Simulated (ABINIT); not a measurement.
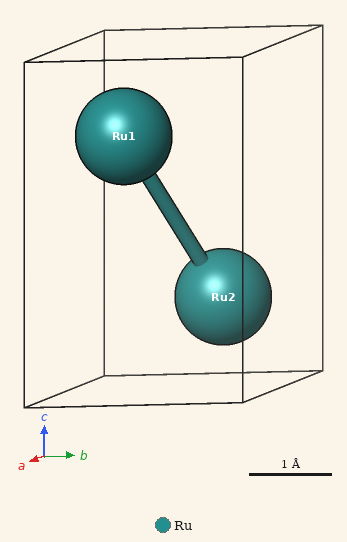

Figure 1. The input geometry (ball-and-stick view of the cell of the calculation, seen slightly off an axis; atoms are numbered from 1 in the order of the input). Near neighbours in the crystal (not all of them lie inside the picture): Ru has 12 Ru at 2.65 to 2.71 Å.

## Run report: Ru, positron calculation (part 1 of 2)

Ru (P6₃/mmc, 2 atoms in the cell), computed with Kohn-Sham DFT of a periodic cell, PBE, JTH PAW PBE v2.0, no spin polarisation (ABINIT 10.8.3).

The structure derives from an entry of the Crystallography Open Database.

### Log
```
.Version 10.8.3 of ABINIT
 DATASET    1 : space group P6_3/m m c (#194); Bravais hP (primitive hexag.)
================================================================================
 Values of the parameters that define the memory need for DATASET  1.
     intxc =       0    ionmov =       0      iscf =      17    lmnmax =      18
     lnmax =       6     mgfft =      24  mpssoang =       3    mqgrid =    3001
     natom =       2  nloc_mem =       2    nspden =       1   nspinor =       1
    nsppol =       1      nsym =      24    n1xccc =       1    ntypat =       1
    occopt =       3   xclevel =       2
       mpw =         288          nfft =        6144          nkpt =          30
 PAW method is used; the additional fine FFT grid is defined by:
   mgfftf=        36    nfftf =     20736
================================================================================
================================================================================

 DATASET    2 : space group P6_3/m m c (#194); Bravais hP (primitive hexag.)
================================================================================
 Values of the parameters that define the memory need for DATASET  2.
     intxc =       0    ionmov =       0      iscf =      17    lmnmax =      18
     lnmax =       6     mgfft =      24  mpssoang =       3    mqgrid =    3001
     natom =       2  nloc_mem =       2    nspden =       1   nspinor =       1
    nsppol =       1      nsym =      24    n1xccc =       1    ntypat =       1
    occopt =       2   xclevel =       2
       mpw =         144          nfft =        6144          nkpt =           1
 PAW method is used; the additional fine FFT grid is defined by:
   mgfftf=        36    nfftf =     20736
================================================================================
================================================================================

--------------------------------------------------------------------------------
------------- Echo of variables that govern the present computation ------------
--------------------------------------------------------------------------------
 -outvars: echo values of preprocessed input variables --------
            acell      5.1132209515E+00  5.1132209515E+00  8.0916182985E+00 Bohr
              amu      1.01070000E+02
             ecut      1.00000000E+01 Hartree
           getden1          0
           getden2          1
              ixc          11
           jdtset        1    2
           kptopt1          1
           kptopt2          0
         kptrlatt        8    0    0      0    8    0      0    0    4
          kptrlen1     3.23664732E+01
          kptrlen2     3.00000000E+01
            natom           2
            nband1         20
            nband2          1
           ndtset           2
            ngfft          16      16      24
          ngfftdg          24      24      36
             nkpt1         30
             nkpt2          1
            nstep          80
             nsym          24
           ntypat           1
           occopt1          3
           occopt2          2
        optforces1          2
        optforces2          0
        optstress1          1
        optstress2          0
        pawecutdg      2.00000000E+01 Hartree
         positron1          0
         positron2          1
           prtden1          1
           prtden2          0
        prtebands           0
           prteig           0
            prtwf           0
            rprim      1.0000000000E+00  0.0000000000E+00  0.0000000000E+00
                      -5.0000000000E-01  8.6602540380E-01  0.0000000000E+00
                       0.0000000000E+00  0.0000000000E+00  1.0000000000E+00
           shiftk1     0.00000000E+00  0.00000000E+00  0.00000000E+00
           shiftk2     5.00000000E-01  5.00000000E-01  5.00000000E-01
          spgroup         194
           toldfe1     0.00000000E+00 Hartree
           toldfe2     1.00000000E-09 Hartree
           tolvrs1     1.00000000E-10
           tolvrs2     0.00000000E+00
           tsmear1     4.99790782E-03 Hartree
           tsmear2     1.00000000E-02 Hartree
            typat      1  1
           useylm           1
           xangst      1.3529000000E+00  7.8109717920E-01  3.2114250000E+00
                      -5.0067357667E-17  1.5621943584E+00  1.0704750000E+00
            xcart      2.5566104757E+00  1.4760597464E+00  6.0687137239E+00
                      -9.4613593839E-17  2.9521194928E+00  2.0229045746E+00
             xred      6.6666666667E-01  3.3333333333E-01  7.5000000000E-01
                       3.3333333333E-01  6.6666666667E-01  2.5000000000E-01
            znucl       44.00000

================================================================================

 chkinp: Checking input parameters for consistency, jdtset=   1.

 chkinp: Checking input parameters for consistency, jdtset=   2.

================================================================================
== DATASET  1 ==================================================================

--- !DatasetInfo
iteration_state: {dtset: 1, }
dimensions: {natom: 2, nkpt: 30, mband: 20, nsppol: 1, nspinor: 1, nspden: 1, mpw: 288, }
cutoff_energies: {ecut:  10.0, pawecutdg:  20.0, }
electrons: {nelect:   3.20000000E+01, charge:   0.00000000E+00, occopt:   3.00000000E+00, tsmear:   4.99790782E-03, }
meta: {optdriver: 0, ionmov: 0, optcell: 0, iscf: 17, paral_kgb: 0, }
...

 Exchange-correlation functional for the present dataset will be:
  GGA: Perdew-Burke-Ernzerhof functional - ixc=11
  J.P.Perdew, K.Burke, M.Ernzerhof, PRL 77, 3865 (1996)

 Real(R)+Recip(G) space primitive vectors, cartesian coordinates (Bohr,Bohr^-1):
 R(1)=  5.1132210  0.0000000  0.0000000  G(1)=  0.1955714  0.1129132  0.0000000
 R(2)= -2.5566105  4.4281792  0.0000000  G(2)=  0.0000000  0.2258265  0.0000000
 R(3)=  0.0000000  0.0000000  8.0916183  G(3)=  0.0000000  0.0000000  0.1235847
 Unit cell volume ucvol=  1.8321252E+02 bohr^3
 Angles (23,13,12)=  9.00000000E+01  9.00000000E+01  1.20000000E+02 degrees

 Coarse grid specifications (used for wave-functions):

 getcut: wavevector=  0.0000  0.0000  0.0000  ngfft=  16  16  24
         ecut(hartree)=     10.000   => boxcut(ratio)=   2.08358

 Fine grid specifications (used for densities):

 getcut: wavevector=  0.0000  0.0000  0.0000  ngfft=  24  24  36
         ecut(hartree)=     20.000   => boxcut(ratio)=   2.20997

 getcut : COMMENT -
  Note that boxcut > 2.2 ; recall that boxcut=Gcut(box)/Gcut(sphere) = 2
  is sufficient for exact treatment of convolution.
  Such a large boxcut is a waste : you could raise ecut
  e.g. ecut=   24.419906 Hartrees makes boxcut=2

--- Pseudopotential description ------------------------------------------------
- pspini: atom type   1  psp file is ./Ru.GGA_PBE-JTH.xml
 Pseudopotential format is: paw10
 basis_size (lnmax)=  6 (lmn_size= 18), orbitals=   0   0   1   1   2   2
 Spheres core radius: rc_sph= 2.21046734
 Shapefunction is SIN type: shapef(r)=[sin(pi*r/rshp)/(pi*r/rshp)]**2
 Radius for shape functions =  2.00219127
 Compensation charge density is not taken into account in XC energy/potential

   2.05817936E+03                                ecore*ucvol(ha*bohr**3)
--------------------------------------------------------------------------------

================================================================================

--- !BeginCycle
iteration_state: {dtset: 1, }
solver: {iscf: 17, nstep: 80, nline: 4, wfoptalg: 10, }
tolerances: {tolvrs: 1.00E-10, }
...

     iter   Etot(hartree)      deltaE(h)  residm     nres2
 ETOT  1  -189.75700329968    -1.898E+02 5.920E+00 3.743E+00
 ETOT  2  -191.37648558813    -1.619E+00 8.753E-02 9.293E-01
 ETOT  3  -191.37351557367     2.970E-03 4.282E-02 4.425E-01
 ETOT  4  -191.37076898279     2.747E-03 1.495E-03 2.644E-03
 ETOT  5  -191.37090738593    -1.384E-04 6.740E-04 1.311E-03
 ETOT  6  -191.37089706799     1.032E-05 8.806E-05 8.510E-05
 ETOT  7  -191.37089714454    -7.655E-08 5.679E-05 8.021E-07
 ETOT  8  -191.37089716355    -1.900E-08 1.258E-05 2.610E-07
 ETOT  9  -191.37089716173     1.812E-09 7.601E-06 1.110E-08
 ETOT 10  -191.37089716171     2.558E-11 2.886E-06 4.078E-11

 At SCF step   10       nres2   =  4.08E-11 < tolvrs=  1.00E-10 =>converged.

 Cartesian components of stress tensor (hartree/bohr^3)
  sigma(1 1)=  5.62891527E-04  sigma(3 2)=  0.00000000E+00
  sigma(2 2)=  5.62891525E-04  sigma(3 1)=  0.00000000E+00
  sigma(3 3)=  5.32290139E-04  sigma(2 1)=  0.00000000E+00

--- !ResultsGS
iteration_state: {dtset: 1, }
comment   : Summary of ground state results
lattice_vectors:
- [  5.1132210,   0.0000000,   0.0000000, ]
- [ -2.5566105,   4.4281792,   0.0000000, ]
- [  0.0000000,   0.0000000,   8.0916183, ]
lattice_lengths: [   5.11322,    5.11322,    8.09162, ]
lattice_angles: [ 90.000,  90.000, 120.000, ] # degrees, (23, 13, 12)
lattice_volume:   1.8321252E+02
convergence: {deltae:  2.558E-11, res2:  4.078E-11, residm:  2.886E-06, diffor: null, }
etotal    :  -1.91370897E+02
entropy   :   0.00000000E+00
fermie    :   5.30093862E-01
cartesian_stress_tensor: # hartree/bohr^3
- [  5.62891527E-04,   0.00000000E+00,   0.00000000E+00, ]
- [  0.00000000E+00,   5.62891525E-04,   0.00000000E+00, ]
- [  0.00000000E+00,   0.00000000E+00,   5.32290139E-04, ]
pressure_GPa:  -1.6261E+01
xred      :
- [  6.6667E-01,   3.3333E-01,   7.5000E-01, Ru]
- [  3.3333E-01,   6.6667E-01,   2.5000E-01, Ru]
cartesian_forces: # hartree/bohr
- [ -5.26604512E-29,  -3.04035257E-29,  -0.00000000E+00, ]
- [  5.26604512E-29,   3.04035257E-29,  -0.00000000E+00, ]
force_length_stats: {min:   6.08070513E-29, max:   6.08070513E-29, mean:   6.08070513E-29, }
...

 Integrated electronic density in atomic spheres:
 ------------------------------------------------
 Atom  Sphere_radius  Integrated_density
    1        2.21047         13.71711001
    2        2.21047         13.71711001

================================================================================

 ----iterations are completed or convergence reached----

 Mean square residual over all n,k,spin=   63.372E-10; max=  28.858E-07
 reduced coordinates (array xred) for    2 atoms
       0.666666666667      0.333333333333      0.750000000000
       0.333333333333      0.666666666667      0.250000000000
 rms dE/dt=  2.1985E-28; max dE/dt=  0.0000E+00; dE/dt below (all hartree)
    1       0.000000000000      0.000000000000      0.000000000000
    2      -0.000000000000      0.000000000000      0.000000000000

 cartesian coordinates (angstrom) at end:
    1      1.35290000000000     0.78109717920068     3.21142500000000
    2     -0.00000000000000     1.56219435840136     1.07047500000000

 cartesian forces (hartree/bohr) at end:
    1     -0.00000000000000    -0.00000000000000    -0.00000000000000
    2      0.00000000000000     0.00000000000000    -0.00000000000000
 frms,max,avg= 3.5106967E-29 5.2660451E-29   0.000E+00  0.000E+00  0.000E+00 h/b

 cartesian forces (eV/Angstrom) at end:
    1     -0.00000000000000    -0.00000000000000    -0.00000000000000
    2      0.00000000000000     0.00000000000000    -0.00000000000000
 frms,max,avg= 1.8052729E-27 2.7079093E-27   0.000E+00  0.000E+00  0.000E+00 e/A
 length scales=  5.113220951481  5.113220951481  8.091618298525 bohr
              =  2.705800000000  2.705800000000  4.281900000000 angstroms
 Fermi (or HOMO) energy (hartree) =   0.53009   Average Vxc (hartree)=  -0.48726
 Eigenvalues (hartree) for nkpt=  30  k points:
 kpt#   1, nband= 20, wtk=  0.00391, kpt=  0.0000  0.0000  0.0000 (reduced coord)
  -2.15967   -2.15215   -1.07511   -1.04040   -1.04040   -1.03408   -1.03408   -1.03314
   0.23541    0.30135    0.43382    0.43382    0.44038    0.45960    0.45960    0.47811
   0.47811    0.57275    0.57275    0.58094
      occupation numbers for kpt#   1
   2.00000    2.00000    2.00000    2.00000    2.00000    2.00000    2.00000    2.00000
   2.00000    2.00000    2.00000    2.00000    2.00000    2.00000    2.00000    1.99994
   1.99994    0.00039    0.00039    0.00008
 prteigrs : prtvol=0 or 1, do not print more k-points.

--- !EnergyTerms
iteration_state     : {dtset: 1, }
comment             : Components of total free energy in Hartree
kinetic             :  2.31278167465997E+01
hartree             :  2.75322819004009E+01
xc                  : -7.82047850790402E+00
Ewald energy        : -1.63992206330996E+02
psp_core            :  1.12338360068679E+01
local_psp           : -9.44580224841661E+01
PAW spherical_terms :  1.30089710705623E+01
internal            : -1.91367801598635E+02
'-kT*entropy'       : -3.10014532003340E-03
total_energy        : -1.91370901743955E+02
total_energy_eV     : -5.20746752359645E+03
...

--- !EnergyTermsDC
iteration_state     : {dtset: 1, }
comment             : '"Double-counting" decomposition of free energy'
band_energy         : -1.46290896486223E+01
Ewald energy        : -1.63992206330996E+02
psp_core            :  1.12338360068679E+01
xc_dc               : -2.51487241699351E+01
PAW spherical_terms :  1.16838712629711E+00
internal            : -1.91367797016388E+02
'-kT*entropy'       : -3.10014532003340E-03
total_energy_dc     : -1.91370897161708E+02
total_energy_dc_eV  : -5.20746739890716E+03
...
```

Launch command: `abinit run.abi > log 2>&1`.
